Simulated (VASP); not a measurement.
# InSe: the band gap up a ladder of functionals, part 4 of 6

Aim: the band gap of InSe at many levels of theory on one cell, with the cost of each. LASPH is on for some levels and off for others; the table marks which. The start is a computed cell from the Materials Project.

VASP 6.6.1, plane waves and PAW; the level of theory is named at each step.

Still holding for the runs below: Spin-orbit coupling is off here; with elements this heavy it splits and shifts levels by tenths of an eV or more.

So far, least gap on mesh and path (eV): step 2 (bands, level LDA, k 4×4×1) 0.503; step 4 (bands, level r2SCAN, k 4×4×1) 1.13; step 5 (bands, level TB-mBJ, k 4×4×1) 1.61; step 6 (bands, level AM05, k 4×4×1) 0.697; step 7 (bands, level BLYP, k 4×4×1) 0.661.

### 8. Starting orbitals for the hybrid

This step: PBEsol; plane waves and PAW (In_d, Se) (VASP 6.6.1).

A hybrid converges badly from random orbitals, so a cheap semilocal run writes a WAVECAR on the same mesh first.

INCAR

```
SYSTEM = InSe
PREC = Accurate
ENCUT = 400
EDIFF = 1E-05
NELM = 100
ISMEAR = 0
SIGMA = 0.02
LREAL = .FALSE.
ALGO = Normal
GGA = PS
NBANDS = 47
LORBIT = 11
LWAVE = .TRUE.
LCHARG = .FALSE.
KPAR = 2
NCORE = 4
```

POSCAR

```
InSe
1.0
    4.0473293151      0.0000000000      0.0000000000
   -2.0236646576      3.5050900044      0.0000000000
    0.0000000000      0.0000000000     18.0520649100
In Se
4 4
Direct
    0.0000000000      0.0000000000      0.5773936800
    0.0000000000      0.0000000000      0.4226063200
    0.3333333300      0.6666666700      0.9226095100
    0.3333333300      0.6666666700      0.0773904900
    0.6666666700      0.3333333300      0.8530000700
    0.6666666700      0.3333333300      0.1469999300
    0.3333333300      0.6666666700      0.6470157200
    0.3333333300      0.6666666700      0.3529842800
```

KPOINTS

```
Automatic mesh
0
Gamma
4 4 1
0 0 0
```

Potentials, in the order of the species: In_d and Se (PBE family, release 64).

Command:

```
mpirun -np 8 vasp_std
```

Numbers of over 12 decimals in the logs are rounded to 6 here.

The program printed:

```text
[... set-up lines as in an earlier step ...]
 entering main loop
       N       E                     dE             d eps       ncg     rms          rms(c)
DAV:   1     0.705599586458E+03    0.70560E+03   -0.29228E+04   376   0.146E+03
DAV:   2     0.706304677984E+02   -0.63497E+03   -0.61571E+03   391   0.405E+02
DAV:   3    -0.260857985405E+02   -0.96716E+02   -0.93866E+02   443   0.180E+02
DAV:   4    -0.317223492493E+02   -0.56366E+01   -0.55979E+01   440   0.445E+01
DAV:   5    -0.319605223709E+02   -0.23817E+00   -0.23802E+00   489   0.893E+00    0.989E+00
DAV:   6    -0.310322280722E+02    0.92829E+00   -0.15389E+00   482   0.171E+01    0.561E+00
DAV:   7    -0.309795807929E+02    0.52647E-01   -0.10164E+00   560   0.606E+00    0.142E+00
DAV:   8    -0.309694404127E+02    0.10140E-01   -0.11188E-01   530   0.333E+00    0.109E+00
DAV:   9    -0.309707476089E+02   -0.13072E-02   -0.18248E-02   448   0.518E-01    0.494E-01
DAV:  10    -0.309707294439E+02    0.18165E-04   -0.20291E-03   562   0.452E-01    0.200E-01
DAV:  11    -0.309709822633E+02   -0.25282E-03   -0.96742E-04   512   0.179E-01    0.415E-02
DAV:  12    -0.309709848863E+02   -0.26231E-05   -0.77867E-05   458   0.594E-02
   1 F= -.30970985E+02 E0= -.30970985E+02  d E =-.618960E-12
 writing wavefunctions
```

The job ended after 3 s (8 MPI ranks of Intel Xeon 6975P-C (Granite Rapids), shared host; peak memory 1.4 GiB; 20 s of CPU time).

From OUTCAR (step 8):

```text
   k-points           NKPTS =      4   k-points in BZ     NKDIM =      4   number of bands    NBANDS=     47

   NELECT =      76.0000    total number of electrons

 E-fermi :   3.0120

 k-point     1 :       0.0000    0.0000    0.0000
  band No.  band energies     occupation
    ...
     34       1.9284      2.00000
     35       1.9475      2.00000
     36       1.9774      2.00000
     37       1.9774      2.00000
     38       2.9206      2.00000
     39       3.5419      0.00000
     40       4.3459      0.00000
     41       5.0432      0.00000
     42       5.0834      0.00000
     43       7.3375      0.00000
    ...

  Total       -0.8774560     -0.8774560     -0.8066608      0.0000000     -0.0000000     -0.0000000
  in kB       -5.4896080     -5.4896080     -5.0466938      0.0000000     -0.0000000     -0.0000000
  external PRESSURE =      -5.3419700 kB  Pullay stress =       0.0000000 kB

 POSITION                                       TOTAL-FORCE (eV/Angst)
 -----------------------------------------------------------------------------------
      0.00000      0.00000     10.42315        -0.000000      0.000000     -0.078563
      0.00000      0.00000      7.62892        -0.000000      0.000000      0.078563
     -0.00000      2.33673     16.65501        -0.000000     -0.000000      0.079912
     -0.00000      2.33673      1.39706        -0.000000      0.000000     -0.079912
      2.02366      1.16836     15.39841         0.000000     -0.000000     -0.034981
      2.02366      1.16836      2.65365         0.000000     -0.000000      0.034981
     -0.00000      2.33673     11.67997         0.000000      0.000000      0.035025
     -0.00000      2.33673      6.37210         0.000000      0.000000     -0.035025
 -----------------------------------------------------------------------------------
    total drift:                                0.000018     -0.000010      0.000000

  FREE ENERGIE OF THE ION-ELECTRON SYSTEM (eV)
  ---------------------------------------------------
  free  energy   TOTEN  =       -30.9709848863 eV

  energy  without entropy=      -30.9709848863  energy(sigma->0) =      -30.97098489

[... 7 parts as in an earlier step ...]

[... 7 further parts left out ...]
```

The gap is read on the k-mesh alone, so it is an upper bound where the band edges lie off the mesh.

A gap read on the k-mesh alone can miss the band edges.

Numbers from this step:

- SCF cycles: 12
- bands: 47
- free energy (TOTEN): -30.97 eV
- Fermi energy: 3.012 eV
- pressure: -0.5342 GPa
- gap on the k-mesh: 0.6213 eV
- least direct gap on the k-mesh: 0.6213 eV

Force by atom:

```
atom  x (eV/Å)  y (eV/Å)  z (eV/Å)    size
 In1    0.0000    0.0000   -0.0786  0.0786
 In2    0.0000    0.0000    0.0786  0.0786
 In3    0.0000    0.0000    0.0799  0.0799
 In4    0.0000    0.0000   -0.0799  0.0799
 Se5    0.0000    0.0000   -0.0350  0.0350
 Se6    0.0000    0.0000    0.0350  0.0350
 Se7    0.0000    0.0000    0.0350  0.0350
 Se8    0.0000    0.0000   -0.0350  0.0350
```

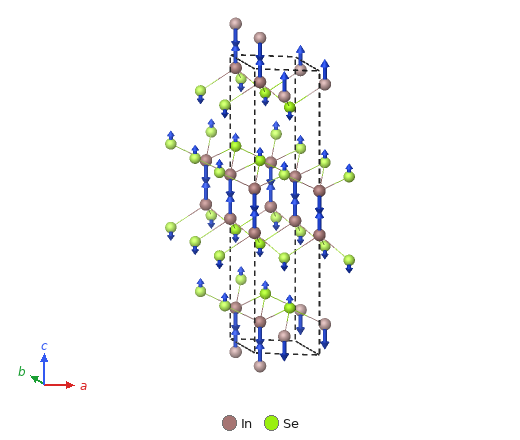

Force as arrows, the longest 0.0799 eV/Å. 1×2×1 cells are drawn. Some periodic images of atoms are drawn too.

### 9. Bands with HSE06, k 4×4×1

This step: HSE06; plane waves and PAW (In_d, Se) (VASP 6.6.1).

HSE06 mixes in a quarter of exact exchange at short range, at far higher cost; in semiconductors this cures much of the gap error, while metals seldom gain.

INCAR

```
SYSTEM = InSe
PREC = Accurate
ENCUT = 400
EDIFF = 1E-06
NELM = 100
ISMEAR = 0
SIGMA = 0.02
LREAL = .FALSE.
ALGO = Normal
LHFCALC = .TRUE.
AEXX = 0.25
GGA = PE
HFSCREEN = 0.2
LASPH = .TRUE.
NBANDS = 47
PRECFOCK = Fast
LORBIT = 11
LWAVE = .FALSE.
LCHARG = .FALSE.
KPAR = 2
```

POSCAR is that of step 8.

KPOINTS is that of step 8.

KPOINTS_OPT

```
Line mode
6
Line-mode
Reciprocal
  0.00000000   0.00000000   0.00000000 GAMMA
  0.50000000   0.00000000   0.00000000 M

  0.50000000   0.00000000   0.00000000 M
  0.33333333   0.33333333   0.00000000 K

  0.33333333   0.33333333   0.00000000 K
  0.00000000   0.00000000   0.00000000 GAMMA

  0.00000000   0.00000000   0.00000000 GAMMA
  0.00000000   0.00000000   0.50000000 A

  0.00000000   0.00000000   0.50000000 A
  0.50000000   0.00000000   0.50000000 L

  0.50000000   0.00000000   0.50000000 L
  0.33333333   0.33333333   0.50000000 H

  0.33333333   0.33333333   0.50000000 H
  0.00000000   0.00000000   0.50000000 A

  0.50000000   0.00000000   0.50000000 L
  0.50000000   0.00000000   0.00000000 M

  0.33333333   0.33333333   0.00000000 K
  0.33333333   0.33333333   0.50000000 H
```

The run starts from files that an earlier step left in the folder.

Command:

```
mpirun -np 8 vasp_std
```

The program printed:

```text
[banner, memory and clock lines left out]
running    8 mpi-ranks, on    1 nodes
[...]
|                                                                             |
|           W    W    AA    RRRRR   N    N  II  N    N   GGGG   !!!           |
|           W    W   A  A   R    R  NN   N  II  NN   N  G    G  !!!           |
|           W    W  A    A  R    R  N N  N  II  N N  N  G       !!!           |
|           W WW W  AAAAAA  RRRRR   N  N N  II  N  N N  G  GGG   !            |
|           WW  WW  A    A  R   R   N   NN  II  N   NN  G    G                |
|           W    W  A    A  R    R  N    N  II  N    N   GGGG   !!!           |
|                                                                             |
|     For optimal performance we recommend to set                             |
|       NCORE = 2 up to number-of-cores-per-socket                            |
|     NCORE specifies how many cores store one orbital (NPAR=cpu/NCORE).      |
|     This setting can greatly improve the performance of VASP for DFT.       |
[...]
DAV:  10    -0.344233992367E+02   -0.79278E-06   -0.22150E-06   352   0.887E-03
   1 F= -.34423399E+02 E0= -.34423399E+02  d E =-.284951E-15
 Start KPOINTS_OPT (optional k-point list driver)
k-point batch [1-4\54]
       N       E                     dE             ncg
DAV:   1     0.971965899319E+03   -0.83902E+03      384
DAV:   2    -0.198470984779E+04   -0.29567E+04      384
DAV:   3    -0.246382646824E+04   -0.47912E+03      456
DAV:   4    -0.250892190748E+04   -0.45095E+02      440
[...]
DAV:   8    -0.251083944488E+04   -0.54596E-04      584
DAV:   9    -0.251083944597E+04   -0.10975E-05      344
DAV:  10    -0.251083944607E+04   -0.97824E-07      304
[...]
k-point batch [53-54\54]
       N       E                     dE             ncg
DAV:   1     0.463473693239E+04   -0.39275E+04      192
DAV:   2     0.316776243428E+04   -0.14670E+04      192
DAV:   3     0.294562878320E+04   -0.22213E+03      224
DAV:   4     0.292862783270E+04   -0.17001E+02      216
DAV:   5     0.292792543114E+04   -0.70240E+00      240
DAV:   6     0.292788701526E+04   -0.38416E-01      296
DAV:   7     0.292788637043E+04   -0.64483E-03      296
DAV:   8     0.292788635744E+04   -0.12989E-04      272
DAV:   9     0.292788635712E+04   -0.32224E-06      176
```

Run time: 12 min. Hardware: 8 MPI ranks; peak memory 3.1 GiB.

Parts of OUTCAR (step 9):

```text
 POSITION                                       TOTAL-FORCE (eV/Angst)
 -----------------------------------------------------------------------------------
      0.00000      0.00000     10.42315        -0.000000      0.000000      0.087674
      0.00000      0.00000      7.62892        -0.000000      0.000000     -0.087674
     -0.00000      2.33673     16.65501         0.000000     -0.000000     -0.086336
     -0.00000      2.33673      1.39706         0.000000     -0.000000      0.086336
      2.02366      1.16836     15.39841        -0.000000     -0.000000      0.062219
      2.02366      1.16836      2.65365        -0.000000     -0.000000     -0.062219
     -0.00000      2.33673     11.67997        -0.000000     -0.000000     -0.062622
     -0.00000      2.33673      6.37210        -0.000000     -0.000000      0.062622
 -----------------------------------------------------------------------------------
    total drift:                                0.000185     -0.000134      0.000017

  FREE ENERGIE OF THE ION-ELECTRON SYSTEM (eV)
  ---------------------------------------------------
  free  energy   TOTEN  =       -34.4233992367 eV

  energy  without entropy=      -34.4233992367  energy(sigma->0) =      -34.42339924

[... 1 part as in an earlier step ...]

[... 2 further parts left out ...]
[key lines of the parts left out:]
E-fermi :   2.6741
```

The k-mesh is coarse for exact exchange; levels may shift by about 0.1 eV on a finer one.

The electronic bands at the labelled points (eV, zero at the valence-band top; v1 is the highest filled band, c1 the lowest empty one):

```
    point     v4     v3     v2     v1    c1    c2    c3    c4
        Γ  -1.07  -1.07  -0.96   0.00  1.49  2.28  3.04  3.10
        M  -2.14  -2.07  -1.53  -1.40  2.33  2.53  2.57  2.76
        K  -2.00  -1.98  -1.63  -1.60  2.74  2.75  3.53  3.58
        Γ  -1.07  -1.07  -0.96   0.00  1.49  2.28  3.04  3.10
        A  -1.09  -1.09  -0.52  -0.51  1.92  1.94  3.07  3.08
        L  -2.10  -2.10  -1.46  -1.42  2.31  2.37  2.70  2.82
        H  -2.06  -1.98  -1.63  -1.55  2.71  2.76  3.52  3.59
        A  -1.09  -1.09  -0.52  -0.51  1.92  1.94  3.07  3.08
jump to L  -2.10  -2.10  -1.46  -1.42  2.31  2.37  2.70  2.82
        M  -2.14  -2.07  -1.53  -1.40  2.33  2.53  2.57  2.76
jump to K  -2.00  -1.98  -1.63  -1.60  2.74  2.75  3.53  3.58
        H  -2.06  -1.98  -1.63  -1.55  2.71  2.76  3.52  3.59
```

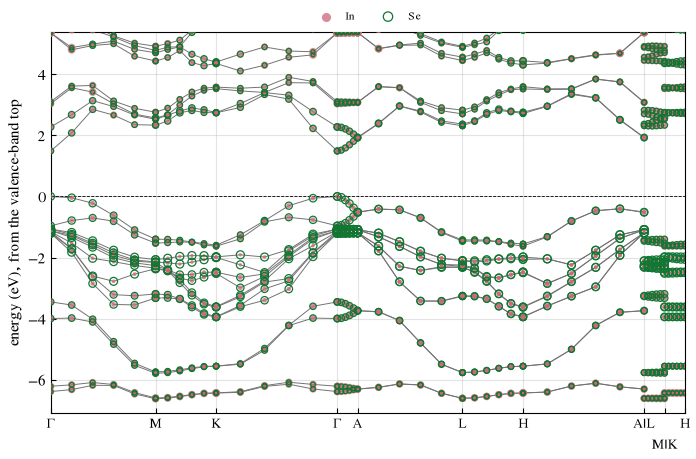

Electronic bands along the path; dots are coloured as in the legend, and their area grows with the weight.

The gap is 1.49 eV, direct at Γ. Against LDA that is +0.99 eV; this run took 17 times the core time, on fewer points of the path.

### 10. Bands with r2SCAN0, k 4×4×1

This step: r2SCAN0; plane waves and PAW (In_d, Se) (VASP 6.6.1).

r2SCAN0 replaces a quarter of the r2SCAN exchange by unscreened exact exchange.

Changes to INCAR since step 9:

```diff
@@ -11,4 +11,3 @@
 AEXX = 0.25
-GGA = PE
-HFSCREEN = 0.2
+METAGGA = R2SCAN
 LASPH = .TRUE.
@@ -16,2 +15,3 @@
 PRECFOCK = Fast
+HFRCUT = -1
 LORBIT = 11
```

POSCAR is that of step 9.

KPOINTS is that of step 9.

KPOINTS_OPT is that of step 9.

Command:

```
mpirun -np 8 vasp_std
```

The program printed:

```text
[banner, memory and clock lines left out]
running    8 mpi-ranks, on    1 nodes
[...]
[... a notice as in an earlier step ...]

 [... a notice as in an earlier step ...]

 LDA part: xc-table for (None), standard interpolation
 [... a notice as in an earlier step ...]

 found WAVECAR, reading the header
  number of bands has changed, file:    47 present:    48
  trying to continue reading WAVECAR, but it might fail
 POSCAR, INCAR and KPOINTS ok, starting setup
[...]
HFRCUT set to (new)   9.926786
 reading WAVECAR
 random initialization beyond band           47
 the WAVECAR file was read successfully
 initial charge from wavefunction
 entering main loop
       N       E                     dE             d eps       ncg     rms          rms(c)
DAV:   1    -0.131790721869E+03   -0.13179E+03   -0.37902E+00   464   0.184E+01    0.589E+00
DAV:   2    -0.131860521278E+03   -0.69799E-01   -0.53685E-01   424   0.337E+00    0.783E+00
DAV:   3    -0.131850871799E+03    0.96495E-02   -0.94418E-02   560   0.175E+00    0.815E+00
[...]
1 F= -.13185481E+03 E0= -.13185481E+03  d E =-.128437E-20
 Start KPOINTS_OPT (optional k-point list driver)
k-point batch [1-4\54]
       N       E                     dE             ncg
DAV:   1     0.902391513597E+03   -0.90860E+03      384
DAV:   2    -0.219331041097E+04   -0.30957E+04      384
DAV:   3    -0.269984743169E+04   -0.50654E+03      456
DAV:   4    -0.274410430584E+04   -0.44257E+02      440
DAV:   5    -0.274574426731E+04   -0.16400E+01      520
DAV:   6    -0.274581383774E+04   -0.69570E-01      584
DAV:   7    -0.274581518980E+04   -0.13521E-02      576
DAV:   8    -0.274581522461E+04   -0.34804E-04      592
DAV:   9    -0.274581522552E+04   -0.90955E-06      344
[...]
k-point batch [53-54\54]
       N       E                     dE             ncg
DAV:   1     0.459062263208E+04   -0.39716E+04      192
DAV:   2     0.305980821972E+04   -0.15308E+04      192
DAV:   3     0.282739553635E+04   -0.23241E+03      216
DAV:   4     0.280984952725E+04   -0.17546E+02      208
DAV:   5     0.280907859341E+04   -0.77093E+00      256
DAV:   6     0.280904791650E+04   -0.30677E-01      296
DAV:   7     0.280904726592E+04   -0.65059E-03      304
DAV:   8     0.280904725130E+04   -0.14614E-04      296
DAV:   9     0.280904725092E+04   -0.38005E-06      152
```

Elapsed: 16 min, on 8 MPI ranks; peak memory 2.5 GiB; 2 h of CPU time.

OUTCAR, selected parts (step 10):

```text
 POSITION                                       TOTAL-FORCE (eV/Angst)
 -----------------------------------------------------------------------------------
      0.00000      0.00000     10.42315        -0.000000     -0.000000      0.157136
      0.00000      0.00000      7.62892        -0.000000     -0.000000     -0.157136
     -0.00000      2.33673     16.65501         0.000000      0.000000     -0.156344
     -0.00000      2.33673      1.39706         0.000000      0.000000      0.156344
      2.02366      1.16836     15.39841         0.000000     -0.000000      0.187288
      2.02366      1.16836      2.65365         0.000000      0.000000     -0.187288
     -0.00000      2.33673     11.67997         0.000000     -0.000000     -0.187270
     -0.00000      2.33673      6.37210        -0.000000     -0.000000      0.187270
 -----------------------------------------------------------------------------------
    total drift:                                0.000080     -0.000068      0.000008

  FREE ENERGIE OF THE ION-ELECTRON SYSTEM (eV)
  ---------------------------------------------------
  free  energy   TOTEN  =      -131.8548060918 eV

  energy  without entropy=     -131.8548060918  energy(sigma->0) =     -131.85480609

[... 2 parts as in an earlier step ...]

[... 1 further part left out ...]
[key lines of the parts left out:]
E-fermi :   2.2186
```

The k-mesh is coarse for unscreened exact exchange, which converges slowly with it.

Electronic bands along the path, in eV, zero at the valence-band top; v1 is the highest filled band, c1 the lowest empty one:

```
    point     v4     v3     v2     v1    c1    c2    c3    c4
        Γ  -1.15  -1.15  -1.00   0.00  2.37  3.18  4.00  4.07
        M  -2.22  -2.16  -1.60  -1.46  3.14  3.38  3.39  3.63
        K  -2.08  -2.06  -1.71  -1.67  3.51  3.51  4.40  4.47
        Γ  -1.15  -1.15  -1.00   0.00  2.37  3.18  4.00  4.07
        A  -1.16  -1.16  -0.52  -0.51  2.79  2.81  4.04  4.05
        L  -2.21  -2.20  -1.53  -1.48  3.13  3.17  3.57  3.69
        H  -2.15  -2.07  -1.71  -1.63  3.48  3.53  4.40  4.47
        A  -1.16  -1.16  -0.52  -0.51  2.79  2.81  4.04  4.05
jump to L  -2.21  -2.20  -1.53  -1.48  3.13  3.17  3.57  3.69
        M  -2.22  -2.16  -1.60  -1.46  3.14  3.38  3.39  3.63
jump to K  -2.08  -2.06  -1.71  -1.67  3.51  3.51  4.40  4.47
        H  -2.15  -2.07  -1.71  -1.63  3.48  3.53  4.40  4.47
```

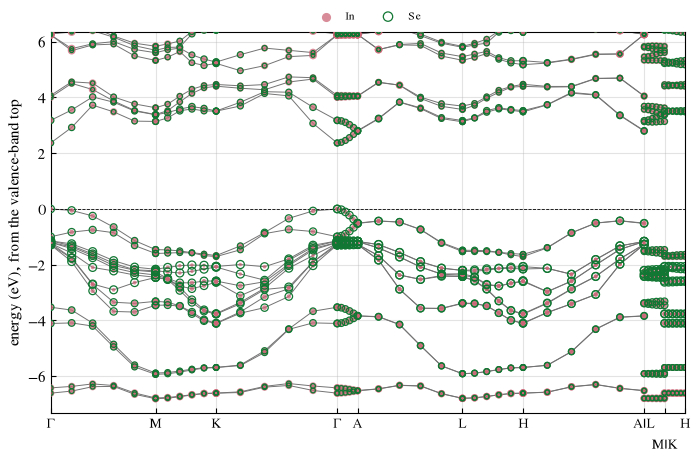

Electronic bands along the path; dots are coloured as in the legend, and their area grows with the weight.

The gap is 2.37 eV, direct at Γ. Against LDA that is +1.86 eV; this run took 23 times the core time, on fewer points of the path.

(Part 4 of 6 ends here.)

[Lines on the potential files, build, host, timing and source positions are cut from VASP's logs without a mark.]

[Logs are printed without paths, hosts, clocks, repeated set-up lines and the standing remarks that a program may print on its own settings, such as how far it seeks lower states.]

[Hosts, paths, dates, database ids (printed as entryN), source tags and the programs' standing remarks are cut or masked in the printed files.]

[A measured line is paired with the nearest computed mode of its activity, which favours agreement.]

[In band tables of VASP the shares of atoms and orbitals are scaled to a sum of 1 inside the atoms' spheres.]
